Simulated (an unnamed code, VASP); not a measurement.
## HBr: VASP beside the unnamed code

Wanted: the spread between two codes on one cell, functional and k mesh.

Program: the unnamed code. Level of theory: plane waves, with VASP 6.6.1 beside it; single point at PBEsol. Results are calculated unless marked as measured.

The database entry behind the starting cell is an old determination (1933), so it need not match the best structure at ambient conditions.

## Step 1: Starting point

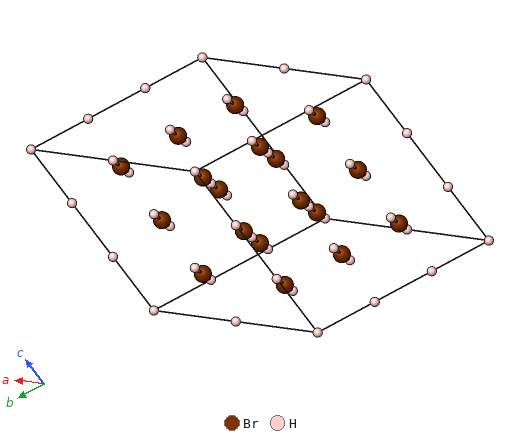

Start, viewed from a free direction; bromine brown, hydrogen pink. Bonds to atoms that aren't drawn are left out. Some periodic images of atoms are drawn too.

## Step 2: unnamed code: single point, PBEsol

The unnamed code runs on its default PAW (the set named soft_2) files.

With cell and atoms fixed, the geometry can't cause a difference; cores, projectors, grids and the points listed under the comparison can.

File input.yaml:

```yaml
crystal:
  lattice:
    - [0.0, 7.2525682656, 7.2595421616]
    - [5.0160229131, 0.0, 10.8893132424]
    - [5.0160229131, 10.8788523984, 0.0]
  atoms:
    - { symbol: Br, position: [0.25, 0.1666666667, 0.1666666667] }
    - { symbol: Br, position: [0.25, 0.1666666667, 0.5] }
    - { symbol: Br, position: [0.25, 0.1666666667, 0.8333333333] }
    - { symbol: Br, position: [0.25, 0.5, 0.1666666667] }
    - { symbol: Br, position: [0.25, 0.5, 0.5] }
    - { symbol: Br, position: [0.25, 0.5, 0.8333333333] }
    - { symbol: Br, position: [0.25, 0.8333333333, 0.1666666667] }
    - { symbol: Br, position: [0.25, 0.8333333333, 0.5] }
    - { symbol: Br, position: [0.25, 0.8333333333, 0.8333333333] }
    - { symbol: Br, position: [0.75, 0.1666666667, 0.1666666667] }
    - { symbol: Br, position: [0.75, 0.1666666667, 0.5] }
    - { symbol: Br, position: [0.75, 0.1666666667, 0.8333333333] }
    - { symbol: Br, position: [0.75, 0.5, 0.1666666667] }
    - { symbol: Br, position: [0.75, 0.5, 0.5] }
    - { symbol: Br, position: [0.75, 0.5, 0.8333333333] }
    - { symbol: Br, position: [0.75, 0.8333333333, 0.1666666667] }
    - { symbol: Br, position: [0.75, 0.8333333333, 0.5] }
    - { symbol: Br, position: [0.75, 0.8333333333, 0.8333333333] }
    - { symbol: H, position: [0.0, 0.0, 0.0] }
    - { symbol: H, position: [0.0, 0.0, 0.3333333333] }
    - { symbol: H, position: [0.0, 0.0, 0.6666666667] }
    - { symbol: H, position: [0.0, 0.3333333333, 0.0] }
    - { symbol: H, position: [0.0, 0.3333333333, 0.3333333333] }
    - { symbol: H, position: [0.0, 0.3333333333, 0.6666666667] }
    - { symbol: H, position: [0.0, 0.6666666667, 0.0] }
    - { symbol: H, position: [0.0, 0.6666666667, 0.3333333333] }
    - { symbol: H, position: [0.0, 0.6666666667, 0.6666666667] }
    - { symbol: H, position: [0.5, 0.0, 0.0] }
    - { symbol: H, position: [0.5, 0.0, 0.3333333333] }
    - { symbol: H, position: [0.5, 0.0, 0.6666666667] }
    - { symbol: H, position: [0.5, 0.3333333333, 0.0] }
    - { symbol: H, position: [0.5, 0.3333333333, 0.3333333333] }
    - { symbol: H, position: [0.5, 0.3333333333, 0.6666666667] }
    - { symbol: H, position: [0.5, 0.6666666667, 0.0] }
    - { symbol: H, position: [0.5, 0.6666666667, 0.3333333333] }
    - { symbol: H, position: [0.5, 0.6666666667, 0.6666666667] }
hamiltonian:
  xc: pbesol
  pseudopotentials: { kind: paw }
kpoints:
  mp_grid: { grid: [2, 2, 2] }
scf:
  occupations: { method: gaussian, width: 0.05 }
  n_extra_bands: 13
output:
  forces: true
  stress: true
  eigenvalues: true
  write_density: true
  write_potential: true
  elf: true
  volumetric_format: npy
```

On the command line:

```sh
$ dft run input.yaml --threads 8 --pin off --max-ram 18432MiB --backend cpu --events-out ev --progress --plain --runs-dir out
```

Numbers of over 12 decimals in the logs are rounded to 6 here.

Output:

```text
scf.n_extra_bands = 13 over 72 filled bands (N_el = 144.0): the run solves 85 bands
Engine: dft, aarch64-unknown-linux-gnu
Pseudopotentials: kind: paw
Pseudopotential: Br, paw, valence charge 7, recommended cutoff 420 eV (normal), Br.paw
Pseudopotential: H, paw, valence charge 1, recommended cutoff 420 eV (normal), H.paw
Functional definition: PBEsol
  exchange = pbesol_x
  correlation = pbesol_c
Crystal: 36 atoms, lattice volume = 792.286 Å³
Basis set: ecut = 420 eV, 15453 PW (Γ), exchange–correlation on 144×162×162 points (8 copies of the dense FFT grid, shifted against one another)
Bands: 85, of which v1, the nominal top of the filled ones, is band 72 counted from 1 (71 counted from 0)
Symmetry: 36 space group operations
Space group: Fmmm (ITA 69), of the structure as read, at distance tolerance 9.3e-5 Å
k-points: 8
Non-local potential: Br, projectors of the file, l = 0: 2, l = 1: 2, l = 2: 2
Non-local potential: H, projectors of the file, l = 0: 2, l = 1: 1
PAW form: soft (Blöchl's): semilocal exchange-correlation on the pseudo side does not see the compensation charge
PAW frozen core: Br, regenerated for the run's functional, and the local potential with it (the file was generated under x = pbe(κ = 0.804, μ = 0.219515), c = pbe(β = 0.066725))
PAW one-centre angular grid: Br, 110 points (default); XC on 64 Gauss nodes
PAW one-centre angular grid: H, 110 points (default); XC on 64 Gauss nodes
Initial density: superposition of atomic densities (neutral atoms: chi_scale 0, normalization atom), corrected by the library's trained network
Initial wavefunctions: pseudopotential atomic-orbital guess
Functional: x = pbesol(κ = 0.804, μ = 0.123457), c = pbesol(β = 0.046)
SCF iter   1: F=—  HF=-49536.762349 eV  |F-HF|=—  |Δ(HF+E_count)|=         —  Δρ=8.08e-3  dr2=3.45e-1  ethr=1.77e-3  ⟨swp⟩=7.9  Hψ=3160  notcnv=0  defer=5
preconditioner: auto → Resta (q_TF=auto, 2.053 Å⁻¹)  ε∞=3.5  [insulator: Δε(μ)=1.377 eV  Ē_g=10.017 eV  σ=0.050 eV  W_gap=1.00  n_scr=106 (ndim 8)  ℏωp=15.8 eV  f_vac=0.074  D(μ)=0.00/eV (n_scr^D=0)  ε∞_Penn≈3.5]
SCF iter   2: F=—  HF=-49536.683439 eV  |F-HF|=—  |Δ(HF+E_count)|=   7.89e-2  Δρ=3.55e-3  dr2=6.54e-2  ethr=2.40e-4  ⟨swp⟩=2.0  Hψ=1276  notcnv=0  defer=36
SCF iter   3: F=—  HF=-49536.666719 eV  |F-HF|=—  |Δ(HF+E_count)|=   1.67e-2  Δρ=3.30e-4  dr2=1.08e-3  ethr=4.54e-5  ⟨swp⟩=2.0  Hψ=912  notcnv=0  defer=36
SCF iter   4: F=—  HF=-49536.667134 eV  |F-HF|=—  |Δ(HF+E_count)|=   4.15e-4  Δρ=9.18e-5  dr2=8.49e-5  ethr=7.51e-7  ⟨swp⟩=2.9  Hψ=1453  notcnv=0  defer=36
SCF iter   5: F=—  HF=-49536.667332 eV  |F-HF|=—  |Δ(HF+E_count)|=   1.98e-4  Δρ=1.57e-5  dr2=3.50e-6  ethr=5.90e-8  ⟨swp⟩=2.0  Hψ=1068  notcnv=0  defer=36
SCF iter   6: F=—  HF=-49536.667344 eV  |F-HF|=—  |Δ(HF+E_count)|=   1.27e-5  Δρ=4.08e-6  dr2=1.68e-7  ethr=2.43e-9  ⟨swp⟩=2.2  Hψ=1214  notcnv=0  defer=36
SCF iter   7: F=-49536.667345 eV  HF=-49536.667345 eV  |F-HF|=1.40e-8  |Δ(HF+E_count)|=   8.25e-7  Δρ=7.01e-7  dr2=3.27e-9  ethr=6.94e-11  ⟨swp⟩=25.5  Hψ=6353  notcnv=0
SCF 1 converged in 7 iterations: F = -49536.667345 eV  dr2 = 3.27e-9
  greatest PAW one-centre occupation: 0.909 electrons in one spin orbital (limit 2), on the Br atom at site 17 (counted from 0), in its partial waves of l = 0
SCF converged after 7 iterations
Free energy (F): -49536.667345 eV
Harris-Foulkes:  -49536.667345 eV  (|F-HF|=1.40e-8)
Internal energy: -49536.667345 eV  (E = F + TS)
E sigma→0 (E₀):  -49536.667345 eV
Fermi energy:    0.137571 eV
--- Per-component energies (eV) ---
  E_band       = -775.629773
  E_kinetic    = 2610.433460
  E_local      = -5104.944165  (includes V_loc(G=0)·N_el)
  E_nonlocal   = 1293.879449
  E_hartree    = 1348.226053
  E_xc         = -4850.242820
  E_vxc        = -2054.133951  (∫ρ·V_xc dr)
  E_paw        = -39657.272722  (= ΣΔE_a)
  E_vpaw       = -217.301183  (= ΣTr[D̂ρ^β])
  E_aug_tail   = -0.015722  (compensation charges beyond the density's cutoff)
  E_ewald      = -5178.391743
  E_core_change = 1.660866  (= ΣΔE_core)
  E_smearing   = -0.000000  (= −TS)
  E_closure    = 0.000000  (closes the sum)
  Σ components = -49536.667345   (vs F -49536.667345, Δ=0.00e0)
--- Forces (eV/Å), atoms counted from 1 ---
  atom   1  Br    -0.00000000    -0.00000000     0.00000000
  atom   2  Br     0.00000000     0.00000000     0.00000000
  atom   3  Br     0.00000000    -0.00000000     0.00000000
  atom   4  Br     0.00000000    -0.00000000     0.00000000
  atom   5  Br     0.00000000    -0.00000000    -0.00000000
  atom   6  Br     0.00000000    -0.00000000     0.00000000
  atom   7  Br     0.00000000     0.00000000     0.00000000
  atom   8  Br    -0.00000000    -0.00000000    -0.00000000
  atom   9  Br     0.00000000    -0.00000000     0.00000000
  atom  10  Br     0.00000000     0.00000000     0.00000000
  atom  11  Br     0.00000000     0.00000000    -0.00000000
  atom  12  Br     0.00000000    -0.00000000    -0.00000000
  atom  13  Br     0.00000000     0.00000000     0.00000000
  atom  14  Br    -0.00000000     0.00000000    -0.00000000
  atom  15  Br     0.00000000     0.00000000    -0.00000000
  atom  16  Br    -0.00000000    -0.00000000     0.00000000
  atom  17  Br    -0.00000000     0.00000000     0.00000000
  atom  18  Br    -0.00000000     0.00000000    -0.00000000
  atom  19  H     -0.00000000     0.00000000     0.00000000
  atom  20  H      0.00000000     0.00000000    -0.00000000
  atom  21  H     -0.00000000     0.00000000    -0.00000000
  atom  22  H      0.00000000    -0.00000000    -0.00000000
  atom  23  H      0.00000000    -0.00000000    -0.00000000
  atom  24  H      0.00000000     0.00000000     0.00000000
[...]
atom  29  H      0.00000000     0.00000000     0.00000000
  atom  30  H     -0.00000000     0.00000000    -0.00000000
  atom  31  H      0.00000000    -0.00000000     0.00000000
  atom  32  H      0.00000000    -0.00000000     0.00000000
  atom  33  H     -0.00000000     0.00000000     0.00000000
  atom  34  H      0.00000000    -0.00000000     0.00000000
  atom  35  H     -0.00000000     0.00000000     0.00000000
  atom  36  H      0.00000000     0.00000000    -0.00000000
  max |Σ_I F_I| component: 4.33e-27 eV/Å
--- Stress (GPa, compression-positive) ---
       -0.084154       0.000041       0.000019
        0.000041       0.396350       0.000183
        0.000019       0.000183       0.387091
  P = ⅓ Tr σ = 0.2331 GPa (2.331 kbar)
--- Band table (eV; the first three rows and the last of 8) ---
  k-point 0: bands = [... 68 lower, -0.5664, -0.5664, -0.5637, -0.5637, 0.8642, 0.8642, 1.1957, 4.5179, ... 9 higher]
  k-point 1: bands = [... 68 lower, -0.7019, -0.4798, -0.4751, -0.4751, 0.9802, 0.9802, 0.9806, 4.3569, ... 9 higher]
  k-point 2: bands = [... 68 lower, -0.7019, -0.4767, -0.4767, -0.4760, 0.9793, 0.9793, 0.9823, 4.3569, ... 9 higher]
  k-point 7: bands = [... 68 lower, -0.4867, -0.4867, -0.4837, -0.4837, 2.2754, 2.2754, 2.2764, 2.2764, ... 9 higher]
```

Run time: 11 s. Hardware: 8 threads of Arm Neoverse N1, shared host; peak memory 2.8 GiB; 80 s of CPU time.

The run ends at a pressure of 0.23 GPa.

## Step 3: VASP: single point, PBEsol

The same cell, functional, mesh and smearing now go to VASP, with its own data sets and cutoff.

Lines of VASP's logs that name or quote its potential files are left out.

File INCAR:

```
SYSTEM = HBr
PREC = Normal
ENCUT = 300
EDIFF = 1E-05
NELM = 120
ISMEAR = 0
SIGMA = 0.05
LREAL = Auto
ALGO = Fast
GGA = PS
LORBIT = 11
LWAVE = .FALSE.
LCHARG = .FALSE.
KPAR = 4
```

File POSCAR:

```
HBr
1.0
    0.0000000000      7.2525682656      7.2595421616
    5.0160229131      0.0000000000     10.8893132424
    5.0160229131     10.8788523984      0.0000000000
Br H
18 18
Direct
    0.2500000000      0.1666666667      0.1666666667
    0.2500000000      0.1666666667      0.5000000000
    0.2500000000      0.1666666667      0.8333333333
    0.2500000000      0.5000000000      0.1666666667
    0.2500000000      0.5000000000      0.5000000000
    0.2500000000      0.5000000000      0.8333333333
    0.2500000000      0.8333333333      0.1666666667
    0.2500000000      0.8333333333      0.5000000000
    0.2500000000      0.8333333333      0.8333333333
    0.7500000000      0.1666666667      0.1666666667
    0.7500000000      0.1666666667      0.5000000000
    0.7500000000      0.1666666667      0.8333333333
    0.7500000000      0.5000000000      0.1666666667
    0.7500000000      0.5000000000      0.5000000000
    0.7500000000      0.5000000000      0.8333333333
    0.7500000000      0.8333333333      0.1666666667
    0.7500000000      0.8333333333      0.5000000000
    0.7500000000      0.8333333333      0.8333333333
    0.0000000000      0.0000000000      0.0000000000
    0.0000000000      0.0000000000      0.3333333333
    0.0000000000      0.0000000000      0.6666666667
    0.0000000000      0.3333333333      0.0000000000
    0.0000000000      0.3333333333      0.3333333333
    0.0000000000      0.3333333333      0.6666666667
    0.0000000000      0.6666666667      0.0000000000
    0.0000000000      0.6666666667      0.3333333333
    0.0000000000      0.6666666667      0.6666666667
    0.5000000000      0.0000000000      0.0000000000
    0.5000000000      0.0000000000      0.3333333333
    0.5000000000      0.0000000000      0.6666666667
    0.5000000000      0.3333333333      0.0000000000
    0.5000000000      0.3333333333      0.3333333333
    0.5000000000      0.3333333333      0.6666666667
    0.5000000000      0.6666666667      0.0000000000
    0.5000000000      0.6666666667      0.3333333333
    0.5000000000      0.6666666667      0.6666666667
```

File KPOINTS:

```
Automatic mesh
0
Gamma
2 2 2
0 0 0
```

Potentials, in the order of the species: Br and H (PBE family, release 64).

On the command line:

```sh
$ mpirun -np 4 vasp_std
```

Output:

```text
[banner, memory and clock lines left out]
running    4 mpi-ranks, on    1 nodes
[...]
|                                                                             |
|               ----> ADVICE to this user running VASP <----                  |
|                                                                             |
|     You enforced a specific xc type in the INCAR file but a different       |
|     [... a line on the potential file left out ...]
|     I HOPE YOU KNOW WHAT YOU ARE DOING!                                     |
|                                                                             |

 LDA part: xc-table for (Slater+PW92), standard interpolation
 POSCAR, INCAR and KPOINTS ok, starting setup
[...]
entering main loop
       N       E                     dE             d eps       ncg     rms          rms(c)
DAV:   1     0.788195365249E+03    0.78820E+03   -0.42447E+04  1456   0.840E+02
DAV:   2    -0.969248764564E+01   -0.79789E+03   -0.77927E+03  1886   0.200E+02
DAV:   3    -0.904138046206E+02   -0.80721E+02   -0.80045E+02  1720   0.727E+01
DAV:   4    -0.917289455690E+02   -0.13151E+01   -0.13115E+01  1712   0.107E+01
[...]
RMM:  10    -0.910559749072E+02   -0.26728E-03   -0.16889E-03  1749   0.122E-01    0.724E-02
RMM:  11    -0.910560152968E+02   -0.40390E-04   -0.33005E-04  1696   0.564E-02    0.138E-02
RMM:  12    -0.910560203431E+02   -0.50463E-05   -0.95694E-05  1572   0.268E-02
   1 F= -.91056020E+02 E0= -.91056020E+02  d E =-.793743E-14
```

From OUTCAR (step 3):

```text
  Total       -1.3193511     -0.2840533     -0.3272151      0.0133842      0.0305965      0.0074725
  in kB       -2.6680204     -0.5744187     -0.6617014      0.0270657      0.0618730      0.0151110
  external PRESSURE =      -1.3013802 kB  Pullay stress =       0.0000000 kB

 POSITION                                       TOTAL-FORCE (eV/Angst)
 -----------------------------------------------------------------------------------
      1.67201      3.62628      3.62977        -0.000000      0.000000      0.000000
      3.34402      7.25257      3.62977        -0.000000      0.000000      0.000000
      5.01602     10.87885      3.62977        -0.000000     -0.000000      0.000000
      3.34402      3.62628      7.25954         0.000000      0.000000      0.000000
      5.01602      7.25257      7.25954         0.000000     -0.000000     -0.000000
      6.68803     10.87885      7.25954        -0.000000      0.000000      0.000000
      5.01602      3.62628     10.88931         0.000000     -0.000000     -0.000000
      6.68803      7.25257     10.88931         0.000000     -0.000000      0.000000
      8.36004     10.87885     10.88931         0.000000     -0.000000     -0.000000
      1.67201      7.25257      7.25954         0.000000      0.000000      0.000000
      3.34402     10.87885      7.25954         0.000000      0.000000     -0.000000
      5.01602     14.50514      7.25954         0.000000     -0.000000      0.000000
      3.34402      7.25257     10.88931        -0.000000      0.000000     -0.000000
      5.01602     10.87885     10.88931         0.000000      0.000000     -0.000000
[...]
-----------------------------------------------------------------------------------
    total drift:                               -0.000000      0.000000      0.000000

  FREE ENERGIE OF THE ION-ELECTRON SYSTEM (eV)
  ---------------------------------------------------
  free  energy   TOTEN  =       -91.0560203431 eV

  energy  without entropy=      -91.0560203431  energy(sigma->0) =      -91.05602034

[... 3 further parts left out ...]
[key lines of the parts left out:]
E-fermi :  -1.7068
```

The run ends at a pressure of -0.13 GPa.

## Step 4: Side by side

Known differences besides the PAW data sets themselves: the cutoff is 420 eV in the unnamed code and 300 eV in VASP (PREC = Normal, projectors in real space); the unnamed code makes its cores anew for this functional, VASP keeps those of its PBE data sets; VASP leaves aspherical gradient terms in its spheres out (LASPH is not set), the unnamed code keeps them. Total energies have different zeros and are not compared.

Compared:

```
              quantity  unnamed  VASP  difference
        pressure (GPa)    0.23  -0.13       +0.36
gap on the k mesh (eV)   1.223  1.243      -0.020
```

## Step 5: What came out

| Quantity | Value |
| --- | --- |
| difference in gap on the k mesh (single point, PBEsol) | -0.020 eV |

In words: The difference in gap on the k mesh is -0.020 eV (single point, PBEsol), within the 0.08 eV picked in this series as the mark of a large difference. Differences of this kind measure data sets and numerical settings, not the functional's error against experiment.

[Lines on the potential files, build, host, timing and source positions are cut from VASP's logs without a mark.]

[Logs are printed without paths, hosts, clocks, repeated set-up lines and the standing remarks that a program may print on its own settings, such as how far it seeks lower states.]

[Hosts, paths, dates, database ids (printed as entryN), source tags and the programs' standing remarks are cut or masked in the printed files.]
